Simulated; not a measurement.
**GaH2 (doublet): one geometry, many settings at distance Ga1–H2 = 1.904 Å**

What do other methods and options give for GaH2 (doublet) at this geometry, and how long do they take?

Method: the settings change from run to run; program: unnamed code, Gaussian basis.

17 further runs of the same task are left out: 5 for a known fault of the program, 10 that didn't finish, 2 set aside as unsound or not needed.

## Step 1: What is computed

The geometry derives from a PBE0/def2-TZVP stationary point (not a proven minimum). One bond is set to the value named and the two fragments are kept rigid. No spin-orbit coupling is included. The filled d shell of Ga may be among the frozen orbitals whatever the setting's name suggests; the logs give the count.

3 atoms, charge 0, spin multiplicity 2.

Atoms are counted from 1 here; the program's logs count them from 0.

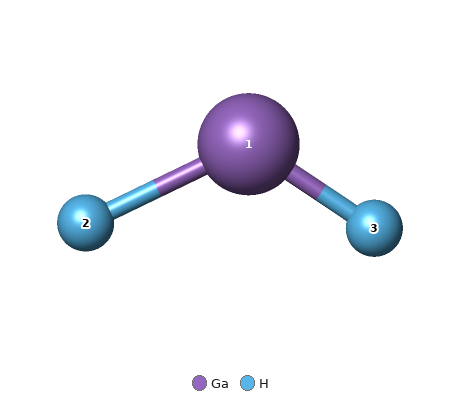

The structure; gallium purple, hydrogen blue; atoms are numbered from 1 in the order of the file.

## Step 2: CASSCF(3,8)/aug-cc-pVDZ

in.yaml

```yaml
crystal:
  periodic: [false, false, false]
  atoms:
    - {symbol: Ga, position_ang: [0.000000, -0.024396, 0.003789]}
    - {symbol: H, position_ang: [0.000000, 0.920905, -1.648973]}
    - {symbol: H, position_ang: [0.000000, 0.766678, 1.386901]}
basis:
  gaussian: {orbitals: aug-cc-pVDZ, fitting: {mean_field: def2-universal-jkfit}}
magnetization: {spin_polarized: false, initial_magnetization: 1}
correlation: {active_space: {window: {electrons: 3, orbitals: 8}}}
```

The run is started by

```bash
> dft run in.yaml --threads 1 --pin off --events-out ev --progress --plain --max-ram 2393MiB
```

Log:

```text
Functional definition: HF
  name "HF"
  cite "Fock, Z. Phys. 61, 126 (1930) doi:10.1007/BF01340294"
  parent pbe
  exchange = exact_x
  correlation = 0
302 factors; integrals over basis functions are off by at most 4.9e-1 eV
mean field evaluation 1: about -52362.4383 eV, gradient 6.8e0 eV
mean field evaluation 2: about -52362.9807 eV, gradient 2.4e0 eV
mean field evaluation 4: about -52363.1090 eV, gradient 2.4e-1 eV
mean field evaluation 8: about -52359.9241 eV, gradient 5.3e0 eV
mean field evaluation 16: about -52362.9164 eV, gradient 3.8e0 eV
mean field -52363.11052798 eV, -1924.3088189123 hartree, gradient 1.0e-6 eV, S^2 0.750000; 3 other end points of the search recorded, 0 dependent functions left out
reference -52363.11052798 eV, -1924.3088189123 hartree; 17, 16 occupied and 37, 38 virtual orbitals, 302 factors
state -52364.14969040 eV, -1924.3470074268 hartree
Total energy: -52364.14969040 eV, -1924.3470074268 hartree
```

Run time: 1.8 s. Hardware: 1 thread of AMD EPYC 9R45, shared host.

From the report: 224 determinants; active occupations 1.93, 1.00, 0.04, 0.01, 0.01, 0.01, 0.00, 0.00.

## Step 3: MP2 on ROHF/cc-pVDZ

in.yaml

```yaml
crystal:
  periodic: [false, false, false]
  atoms:
    - {symbol: Ga, position_ang: [0.000000, -0.024396, 0.003789]}
    - {symbol: H, position_ang: [0.000000, 0.920905, -1.648973]}
    - {symbol: H, position_ang: [0.000000, 0.766678, 1.386901]}
basis:
  gaussian: {orbitals: cc-pVDZ}
magnetization: {spin_polarized: false, initial_magnetization: 1}
correlation: {method: mp2, electrons: all}
```

Same command.

Log:

```text
Functional definition: HF
  name "HF"
  cite "Fock, Z. Phys. 61, 126 (1930) doi:10.1007/BF01340294"
  parent pbe
  exchange = exact_x
  correlation = 0
408 factors; integrals over basis functions are off by at most 1.2e-3 eV
mean field evaluation 1: about -52362.4988 eV, gradient 6.7e0 eV
mean field evaluation 2: about -52362.5038 eV, gradient 6.7e0 eV
mean field evaluation 4: about -52363.0697 eV, gradient 8.7e-1 eV
mean field evaluation 8: about -52363.0863 eV, gradient 2.1e-3 eV
mean field -52363.08634510 eV, -1924.3079302076 hartree, gradient 3.1e-6 eV, S^2 0.750000; 0 other end points of the search recorded, 0 dependent functions left out
mean field evaluation 16: about -52363.1480 eV, gradient 3.1e-1 eV
reference -52363.08634510 eV, -1924.3079302076 hartree; 17, 16 occupied and 20, 21 virtual orbitals, 408 factors
second order -2.22426672 eV of doubles, -0.02921772 eV of singles
Total energy: -52365.33982954 eV, -1924.3907442334 hartree
```

Wall time 0.3 s (1 thread of AMD EPYC 9R45, shared host).

## Step 4: NEVPT4(SD)(3,4)/cc-pVDZ

Changes to in.yaml since step 3:

```diff
@@ -9,2 +9,3 @@
 magnetization: {spin_polarized: false, initial_magnetization: 1}
-correlation: {method: mp2, electrons: all}
+correlation: {method: fic_nevpt4_sd, electrons: valence, active_space: {window: {electrons: 3, orbitals: 4}}}
+scf: {lower_state_search: light}
```

Same command.

Log:

```text
Functional definition: HF
  name "HF"
  cite "Fock, Z. Phys. 61, 126 (1930) doi:10.1007/BF01340294"
  parent pbe
  exchange = exact_x
  correlation = 0
408 factors; integrals over basis functions are off by at most 1.2e-3 eV
mean field evaluation 1: about -52362.4988 eV, gradient 6.7e0 eV
mean field evaluation 2: about -52362.5038 eV, gradient 6.7e0 eV
mean field evaluation 4: about -52363.0697 eV, gradient 8.7e-1 eV
mean field evaluation 8: about -52363.0863 eV, gradient 2.1e-3 eV
mean field -52363.08634510 eV, -1924.3079302076 hartree, gradient 3.1e-6 eV, S^2 0.750000; 0 other end points of the search recorded, 0 dependent functions left out
reference -52363.08634510 eV, -1924.3079302076 hartree; 17, 16 occupied and 20, 21 virtual orbitals, 408 factors
state -52363.74839231 eV, -1924.3322599938 hartree
state -52363.74839231 eV, -1924.3322599938 hartree; corrected -52365.70497992 eV, -1924.4041632622 hartree
state -52363.71563450 eV, -1924.3310561665 hartree
state -52363.71563450 eV, -1924.3310561665 hartree; corrected -52365.71706995 eV, -1924.4046075628 hartree
state -52363.71563450 eV, -1924.3310561665 hartree; corrected -52365.71706995 eV, -1924.4046075628 hartree
the orbitals are reached from a further start. From the first start the search ends at -52363.74834697 eV, -1924.3322583276 hartree
WARN: the results are in doubt because another end's mean lies 0.033 eV lower, and its corrected mean 0.012 eV higher
Total energy: -52365.71706995 eV, -1924.4046075628 hartree
In doubt: another end's mean lies 0.033 eV lower, and its corrected mean 0.012 eV higher
```

Wall time 1.4 s (1 thread of AMD EPYC 9R45, shared host).

From the report: 12 determinants; active occupations 1.95, 1.00, 0.04, 0.01. The program marks this result as in doubt; its last lines say why.

## Step 5: HF/def2-mTZVP

in.yaml

```yaml
crystal:
  periodic: [false, false, false]
  atoms:
    - {symbol: Ga, position_ang: [0.000000, -0.024396, 0.003789]}
    - {symbol: H, position_ang: [0.000000, 0.920905, -1.648973]}
    - {symbol: H, position_ang: [0.000000, 0.766678, 1.386901]}
basis:
  gaussian: {orbitals: def2-mTZVP}
magnetization: {spin_polarized: false, initial_magnetization: 1}
hamiltonian: {xc: hf}
output: {orbitals: {seedname: orbitals}}
```

Same command.

Log:

```text
Functional definition: HF
  name "HF"
  cite "Fock, Z. Phys. 61, 126 (1930) doi:10.1007/BF01340294"
  parent pbe
  exchange = exact_x
  correlation = 0
403 factors; integrals over basis functions are off by at most 5.6e-4 eV
mean field evaluation 1: about -52363.2867 eV, gradient 7.5e0 eV
mean field evaluation 2: about -52363.2872 eV, gradient 7.5e0 eV
mean field evaluation 4: about -52363.8661 eV, gradient 2.0e0 eV
mean field evaluation 8: about -52363.9010 eV, gradient 4.5e-4 eV
mean field -52363.90103031 eV, -1924.3378693369 hartree, gradient 6.9e-6 eV, S^2 0.750000; 0 other end points of the search recorded, 0 dependent functions left out
reference -52363.90103031 eV, -1924.3378693369 hartree; 17, 16 occupied and 25, 26 virtual orbitals, 403 factors
Total energy: -52363.90103031 eV, -1924.3378693369 hartree
```

It took 0.24 s on 1 thread of AMD EPYC 9R45, shared host.

## Step 6: CCSD(T) on UHF/aug-cc-pVDZ

in.yaml

```yaml
crystal:
  periodic: [false, false, false]
  atoms:
    - {symbol: Ga, position_ang: [0.000000, -0.024396, 0.003789]}
    - {symbol: H, position_ang: [0.000000, 0.920905, -1.648973]}
    - {symbol: H, position_ang: [0.000000, 0.766678, 1.386901]}
basis:
  gaussian: {orbitals: aug-cc-pVDZ}
magnetization: {spin_polarized: true, initial_magnetization: 1}
correlation: {method: ccsd_t, electrons: outside_noble_gas}
scf: {lower_state_search: light}
```

The command is unchanged.

Log:

```text
Functional definition: HF
  name "HF"
  cite "Fock, Z. Phys. 61, 126 (1930) doi:10.1007/BF01340294"
  parent pbe
  exchange = exact_x
  correlation = 0
576 factors; integrals over basis functions are off by at most 4.8e-4 eV
mean field evaluation 1: about -52362.4305 eV, gradient 6.0e0 eV
mean field evaluation 2: about -52362.4312 eV, gradient 6.0e0 eV
mean field evaluation 4: about -52363.1542 eV, gradient 9.1e-1 eV
mean field evaluation 8: about -52363.1800 eV, gradient 2.5e-3 eV
mean field evaluation 16: about -52363.1782 eV, gradient 1.6e-1 eV
mean field evaluation 32: about -52361.0222 eV, gradient 2.9e-1 eV
mean field -52363.17995087 eV, -1924.3113701562 hartree, gradient 3.0e-6 eV, S^2 0.768655; 0 other end points of the search recorded, 0 dependent functions left out
14 core orbitals not correlated: weight in the atoms' cores, before any rotation towards them, 0.999 or more for the frozen orbitals, at most 0.001 for the correlated occupied ones
reference -52363.17995087 eV, -1924.3113701562 hartree; 3, 2 occupied and 37, 38 virtual orbitals, 576 factors
second order -1.60125739 eV of doubles, -0.00000000 eV of singles
cycle   1  -1.98832934 eV  change   -3.9e-1 eV  update   5.7e-2
cycle   2  -2.17986496 eV  change   -1.9e-1 eV  update   2.6e-2
cycle   3  -2.19187042 eV  change   -1.2e-2 eV  update   8.6e-3
cycle   4  -2.19415131 eV  change   -2.3e-3 eV  update   2.6e-3
cycle   5  -2.19408152 eV  change    7.0e-5 eV  update   1.0e-3
cycle   6  -2.19402076 eV  change    6.1e-5 eV  update   4.1e-4
cycle   7  -2.19423113 eV  change   -2.1e-4 eV  update   1.6e-4
cycle   8  -2.19421709 eV  change    1.4e-5 eV  update   7.4e-5
cycle   9  -2.19417980 eV  change    3.7e-5 eV  update   3.6e-5
cycle  10  -2.19419736 eV  change   -1.8e-5 eV  update   1.5e-5
cycle  11  -2.19420047 eV  change   -3.1e-6 eV  update   6.6e-6
cycle  12  -2.19419907 eV  change    1.4e-6 eV  update   3.0e-6
perturbative correction -0.04077282 eV, -0.0014983735 hartree
Total energy: -52365.41492275 eV, -1924.3935038581 hartree
```

Run time: 1.4 s. Hardware: 1 thread of AMD EPYC 9R45, shared host.

From the report: ⟨S²⟩ of the determinant 0.769 (pure doublet: 0.75); correlation -2.2350 eV; T1 0.019; largest double amplitude 0.03.

## Step 7: CCSDT on ROHF/6-31G*

in.yaml

```yaml
crystal:
  periodic: [false, false, false]
  atoms:
    - {symbol: Ga, position_ang: [0.000000, -0.024396, 0.003789]}
    - {symbol: H, position_ang: [0.000000, 0.920905, -1.648973]}
    - {symbol: H, position_ang: [0.000000, 0.766678, 1.386901]}
basis:
  gaussian: {orbitals: "6-31G*"}
magnetization: {spin_polarized: false, initial_magnetization: 1}
correlation: {method: ccsdt, electrons: outside_noble_gas}
```

Same command.

Log:

```text
Functional definition: HF
  name "HF"
  cite "Fock, Z. Phys. 61, 126 (1930) doi:10.1007/BF01340294"
  parent pbe
  exchange = exact_x
  correlation = 0
623 factors; integrals over basis functions are off by at most 1.6e-7 eV
mean field evaluation 1: about -52355.6654 eV, gradient 6.6e0 eV
mean field evaluation 2: about -52355.6785 eV, gradient 6.6e0 eV
mean field evaluation 4: about -52356.2274 eV, gradient 1.8e0 eV
mean field evaluation 8: about -52356.2566 eV, gradient 9.9e-2 eV
mean field evaluation 16: about -52356.2097 eV, gradient 1.8e0 eV
mean field evaluation 32: about -52354.1028 eV, gradient 6.2e-4 eV
mean field -52356.25678250 eV, -1924.0569484114 hartree, gradient 1.7e-6 eV, S^2 0.750000; 1 other end points of the search recorded, 0 dependent functions left out
determinant -52356.25678250 eV, -1924.0569484114 hartree, with singles and doubles -52358.00047055 eV, -1924.1210277655 hartree
determinant -52354.10275296 eV, -1923.9777892859 hartree, with singles and doubles -52356.27851676 eV, -1924.0577471306 hartree
14 core orbitals not correlated: weight in the atoms' cores, before any rotation towards them, 0.999 or more for the frozen orbitals, at most 0.001 for the correlated occupied ones
reference -52356.25678250 eV, -1924.0569484114 hartree; 3, 2 occupied and 22, 23 virtual orbitals, 623 factors
second order -1.19697604 eV of doubles, -0.02294377 eV of singles
cycle   1  -1.54269432 eV  change   -3.2e-1 eV  update   6.1e-2
cycle   2  -1.77584634 eV  change   -2.3e-1 eV  update   3.2e-2
cycle   3  -1.79734063 eV  change   -2.1e-2 eV  update   1.0e-2
cycle   4  -1.80308174 eV  change   -5.7e-3 eV  update   4.3e-3
cycle   5  -1.80329078 eV  change   -2.1e-4 eV  update   2.2e-3
cycle   6  -1.80314279 eV  change    1.5e-4 eV  update   8.9e-4
cycle   7  -1.80365511 eV  change   -5.1e-4 eV  update   4.1e-4
cycle   8  -1.80349615 eV  change    1.6e-4 eV  update   1.9e-4
cycle   9  -1.80339695 eV  change    9.9e-5 eV  update   6.9e-5
cycle  10  -1.80345608 eV  change   -5.9e-5 eV  update   2.4e-5
cycle  11  -1.80345970 eV  change   -3.6e-6 eV  update   9.8e-6
cycle  12  -1.80345553 eV  change    4.2e-6 eV  update   4.5e-6
cycle  13  -1.80345224 eV  change    3.3e-6 eV  update   1.7e-6
cycle  14  -1.80345345 eV  change   -1.2e-6 eV  update   7.6e-7
cycle  15  -1.80345375 eV  change   -2.9e-7 eV  update   2.5e-7
Total energy: -52358.06023625 eV, -1924.1232241142 hartree
```

Wall time 1.3 s (1 thread of AMD EPYC 9R45, shared host).

From the report: correlation -1.8035 eV; T1 0.030; largest double amplitude 0.04.

## Step 8: MP2 on ROHF/cc-pVDZ

Changes to in.yaml since step 7:

```diff
@@ -7,4 +7,5 @@
 basis:
-  gaussian: {orbitals: "6-31G*"}
+  gaussian: {orbitals: cc-pVDZ}
 magnetization: {spin_polarized: false, initial_magnetization: 1}
-correlation: {method: ccsdt, electrons: outside_noble_gas}
+correlation: {method: mp2, electrons: valence}
+accuracy: high
```

Same command.

Log:

```text
Functional definition: HF
  name "HF"
  cite "Fock, Z. Phys. 61, 126 (1930) doi:10.1007/BF01340294"
  parent pbe
  exchange = exact_x
  correlation = 0
732 factors; integrals over basis functions are off by at most 4.6e-9 eV
mean field evaluation 1: about -52362.4944 eV, gradient 6.7e0 eV
mean field evaluation 2: about -52362.5025 eV, gradient 6.7e0 eV
mean field evaluation 4: about -52363.0698 eV, gradient 8.8e-1 eV
mean field evaluation 8: about -52363.0864 eV, gradient 2.6e-3 eV
mean field -52363.08641674 eV, -1924.3079328406 hartree, gradient 1.8e-8 eV, S^2 0.750000; 0 other end points of the search recorded, 0 dependent functions left out
mean field evaluation 16: about -52362.4811 eV, gradient 5.9e0 eV
9 core orbitals not correlated: weight in the atoms' cores, before any rotation towards them, 1.000 or more for the frozen orbitals, at most 0.000 for the correlated occupied ones
reference -52363.08641674 eV, -1924.3079328406 hartree; 8, 7 occupied and 20, 21 virtual orbitals, 732 factors
second order -2.01400990 eV of doubles, -0.02906216 eV of singles
Total energy: -52365.12948880 eV, -1924.3830143539 hartree
```

Run time: 0.63 s. Hardware: 1 thread of AMD EPYC 9R45, shared host.

## Step 9: CCSD on ROHF/aug-cc-pVDZ

Changes to in.yaml since step 8:

```diff
@@ -7,5 +7,7 @@
 basis:
-  gaussian: {orbitals: cc-pVDZ}
+  gaussian: {orbitals: aug-cc-pVDZ}
 magnetization: {spin_polarized: false, initial_magnetization: 1}
-correlation: {method: mp2, electrons: valence}
+hamiltonian: {pseudopotentials: {relativity: scalar}}
+correlation: {method: ccsd, electrons: outside_noble_gas, diis_vectors: 1}
 accuracy: high
+output: {forces: true}
```

Same command.

Log:

```text
Functional definition: HF
  name "HF"
  cite "Fock, Z. Phys. 61, 126 (1930) doi:10.1007/BF01340294"
  parent pbe
  exchange = exact_x
  correlation = 0
1037 factors; integrals over basis functions are off by at most 4.5e-9 eV
mean field evaluation 1: about -52771.5825 eV, gradient 6.7e0 eV
mean field evaluation 2: about -52771.5854 eV, gradient 6.7e0 eV
mean field evaluation 4: about -52772.2215 eV, gradient 9.9e-1 eV
mean field evaluation 8: about -52772.2439 eV, gradient 3.2e-3 eV
mean field evaluation 16: about -52772.2391 eV, gradient 2.5e-1 eV
mean field evaluation 32: about -52766.1843 eV, gradient 5.6e-4 eV
mean field -52772.24388936 eV, -1939.3441926223 hartree, gradient 1.6e-8 eV, S^2 0.750000; 1 other end points of the search recorded, 0 dependent functions left out
mean field evaluation 64: about -52772.3187 eV, gradient 1.8e-4 eV
determinant -52772.24388936 eV, -1939.3441926223 hartree, with singles and doubles -52774.52237304 eV, -1939.4279253532 hartree
determinant -52770.05327026 eV, -1939.2636888553 hartree, with singles and doubles -52772.68877677 eV, -1939.3605419332 hartree
14 core orbitals not correlated: weight in the atoms' cores, before any rotation towards them, 0.999 or more for the frozen orbitals, at most 0.001 for the correlated occupied ones
reference -52772.24388936 eV, -1939.3441926223 hartree; 3, 2 occupied and 37, 38 virtual orbitals, 1037 factors
second order -1.64094977 eV of doubles, -0.02694864 eV of singles
cycle   1  -2.25683431 eV  change   -7.7e-2 eV  update   1.8e-2
cycle   2  -2.26279774 eV  change   -6.0e-3 eV  update   6.7e-3
cycle   3  -2.26674771 eV  change   -3.9e-3 eV  update   2.4e-3
cycle   4  -2.26793232 eV  change   -1.2e-3 eV  update   9.0e-4
cycle   5  -2.26846102 eV  change   -5.3e-4 eV  update   4.8e-4
cycle   6  -2.26866753 eV  change   -2.1e-4 eV  update   2.5e-4
cycle   7  -2.26873258 eV  change   -6.5e-5 eV  update   1.4e-4
cycle   8  -2.26874127 eV  change   -8.7e-6 eV  update   7.0e-5
cycle   9  -2.26873015 eV  change    1.1e-5 eV  update   3.5e-5
cycle  10  -2.26872219 eV  change    8.0e-6 eV  update   1.9e-5
cycle  11  -2.26871689 eV  change    5.3e-6 eV  update   1.0e-5
cycle  12  -2.26871470 eV  change    2.2e-6 eV  update   6.0e-6
cycle  13  -2.26871367 eV  change    1.0e-6 eV  update   3.5e-6
cycle  14  -2.26871346 eV  change    2.1e-7 eV  update   2.1e-6
cycle  15  -2.26871341 eV  change    4.7e-8 eV  update   1.2e-6
cycle  16  -2.26871352 eV  change   -1.1e-7 eV  update   7.4e-7
cycle  17  -2.26871357 eV  change   -4.8e-8 eV  update   4.4e-7
cycle  18  -2.26871363 eV  change   -5.9e-8 eV  update   2.7e-7
cycle  19  -2.26871372 eV  change   -9.3e-8 eV  update   1.7e-7
cycle  20  -2.26871376 eV  change   -4.1e-8 eV  update   1.0e-7
cycle  21  -2.26871374 eV  change    1.7e-8 eV  update   6.7e-8
cycle  22  -2.26871377 eV  change   -2.5e-8 eV  update   4.6e-8
cycle  23  -2.26871377 eV  change   -3.5e-9 eV  update   3.4e-8
cycle  24  -2.26871378 eV  change   -6.5e-9 eV  update   2.8e-8
cycle  25  -2.26871372 eV  change    5.7e-8 eV  update   6.5e-8
cycle  26  -2.26871371 eV  change    1.4e-8 eV  update   2.2e-8
cycle  27  -2.26871371 eV  change    2.2e-9 eV  update   9.4e-9
cycle  28  -2.26871371 eV  change  -2.6e-10 eV  update   5.2e-9
cycle  29  -2.26871371 eV  change  -9.5e-10 eV  update   2.9e-9
cycle  30  -2.26871371 eV  change  -7.9e-10 eV  update   1.4e-9
cycle  31  -2.26871371 eV  change  -4.5e-10 eV  update  6.1e-10
cycle  32  -2.26871371 eV  change  -2.1e-10 eV  update  2.9e-10
the calculation of the forces begins
Total energy: -52774.51260307 eV, -1939.4275663133 hartree
Relativity: scalar
Atom 0 at     0.000000    -0.024396     0.003789 Å, force    -0.000000     0.761550    -1.840171 eV/Å
Atom 1 at     0.000000     0.920905    -1.648973 Å, force    -0.000000    -0.912203     1.687852 eV/Å
Atom 2 at     0.000000     0.766678     1.386901 Å, force     0.000000     0.150653     0.152320 eV/Å
Dipole moment:     0.000000    -0.132657     0.140621 e Å
```

Run time: 4.7 s. Hardware: 1 thread of AMD EPYC 9R45, shared host.

From the report: correlation -2.2687 eV; T1 0.028; largest double amplitude 0.03.

## Step 10: CASSCF(1,4)/aug-cc-pVDZ

Changes to in.yaml since step 9:

```diff
@@ -10,4 +10,2 @@
 hamiltonian: {pseudopotentials: {relativity: scalar}}
-correlation: {method: ccsd, electrons: outside_noble_gas, diis_vectors: 1}
-accuracy: high
-output: {forces: true}
+correlation: {active_space: {window: {electrons: 1, orbitals: 4}}}
```

The command is unchanged.

Log:

```text
Functional definition: HF
  name "HF"
  cite "Fock, Z. Phys. 61, 126 (1930) doi:10.1007/BF01340294"
  parent pbe
  exchange = exact_x
  correlation = 0
576 factors; integrals over basis functions are off by at most 4.8e-4 eV
mean field evaluation 1: about -52771.5843 eV, gradient 6.7e0 eV
mean field evaluation 2: about -52771.5856 eV, gradient 6.7e0 eV
mean field evaluation 4: about -52772.2215 eV, gradient 9.9e-1 eV
mean field evaluation 8: about -52772.2438 eV, gradient 3.2e-3 eV
mean field -52772.24382980 eV, -1939.3441904336 hartree, gradient 3.3e-6 eV, S^2 0.750000; 0 other end points of the search recorded, 0 dependent functions left out
reference -52772.24382980 eV, -1939.3441904336 hartree; 17, 16 occupied and 37, 38 virtual orbitals, 576 factors
state -52772.24382980 eV, -1939.3441904336 hartree
Total energy: -52772.24382980 eV, -1939.3441904336 hartree
Relativity: scalar
```

It took 0.87 s on 1 thread of AMD EPYC 9R45, shared host.

From the report: 4 determinants; active occupations 1.00, 0.00, 0.00, 0.00. With so small a space the active step adds no correlation: the energy is the mean field's.

## Step 11: The runs in one table

Where basis and cores are those of an earlier FCI/aug-cc-pVDZ run (-52365.4271 eV), and the state is the same kind, the miss against it is given. † marks a result that the program doubts.

```
                                    level         correlated  functions  energy (eV)  from FCI (meV)    time
                  CASSCF(3,8)/aug-cc-pVDZ                            54  -52364.1497          1277.4   1.8 s
                      MP2 on ROHF/cc-pVDZ                all         37  -52365.3398                   0.3 s
                NEVPT4(SD)(3,4)/cc-pVDZ †            valence         37  -52365.7171                   1.4 s
                            HF/def2-mTZVP                            42  -52363.9010                  0.24 s
               CCSD(T) on UHF/aug-cc-pVDZ  outside noble gas         54  -52365.4149            12.2   1.4 s
                     CCSDT on ROHF/6-31G*  outside noble gas         39  -52358.0602                   1.3 s
                      MP2 on ROHF/cc-pVDZ            valence         37  -52365.1295                  0.63 s
CCSD on ROHF/aug-cc-pVDZ (relativity set)  outside noble gas         54  -52774.5126                   4.7 s
 CASSCF(1,4)/aug-cc-pVDZ (relativity set)                            54  -52772.2438                  0.87 s
```

## Step 12: Results

| quantity | value |
| --- | --- |
| runs | 9 |
| quickest | HF/def2-mTZVP, 0.24 s |
| slowest | CCSD on ROHF/aug-cc-pVDZ (relativity set), 4.7 s |

Total energies in different bases, with other cores or another treatment of relativity can't be set against each other. CCSD on ROHF/aug-cc-pVDZ (relativity set) took 20 times as long as HF/def2-mTZVP; the jobs differ in more than the method. Hartree-Fock, CASSCF and CASCI lack dynamic correlation by design.
